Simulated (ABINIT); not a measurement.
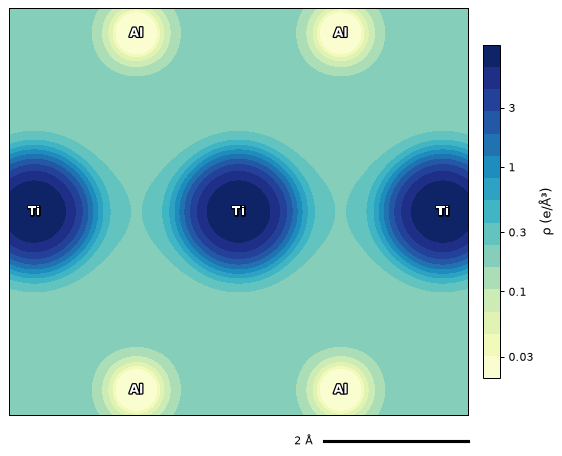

Figure. TiAl. Valence pseudo-density on the (011̄) plane of the conventional cell.

Space group P4/mmm; computed pressure about −3 GPa in this cell.

Level of theory: Kohn-Sham DFT of a periodic cell, SCAN, JTH PAW PBE v2.0 (ABINIT 10.8.3).

In a PAW calculation such maps are meaningful between the atoms, not at the nuclei.

### Interpret the plot.

- Atoms in the plane: Ti and Al.
- Ti–Ti (2.84 Å): the density is about 0.23 e/Å³ at the midpoint.
- Al–Al (2.84 Å): ρ is about 0.22 e/Å³ halfway.
- Ti–Al (2.85 Å): the density is about 0.2 e/Å³ at the midpoint.
- Between the atoms the lowest density in this plane is 0.18 e/Å³.

The SCAN band structure behind this (2 atoms in its input) took 1.8 min on one thread of Arm Neoverse V1. Launch command: `abinit run.abi > log 2>&1`. The host was shared, so the time is rough.
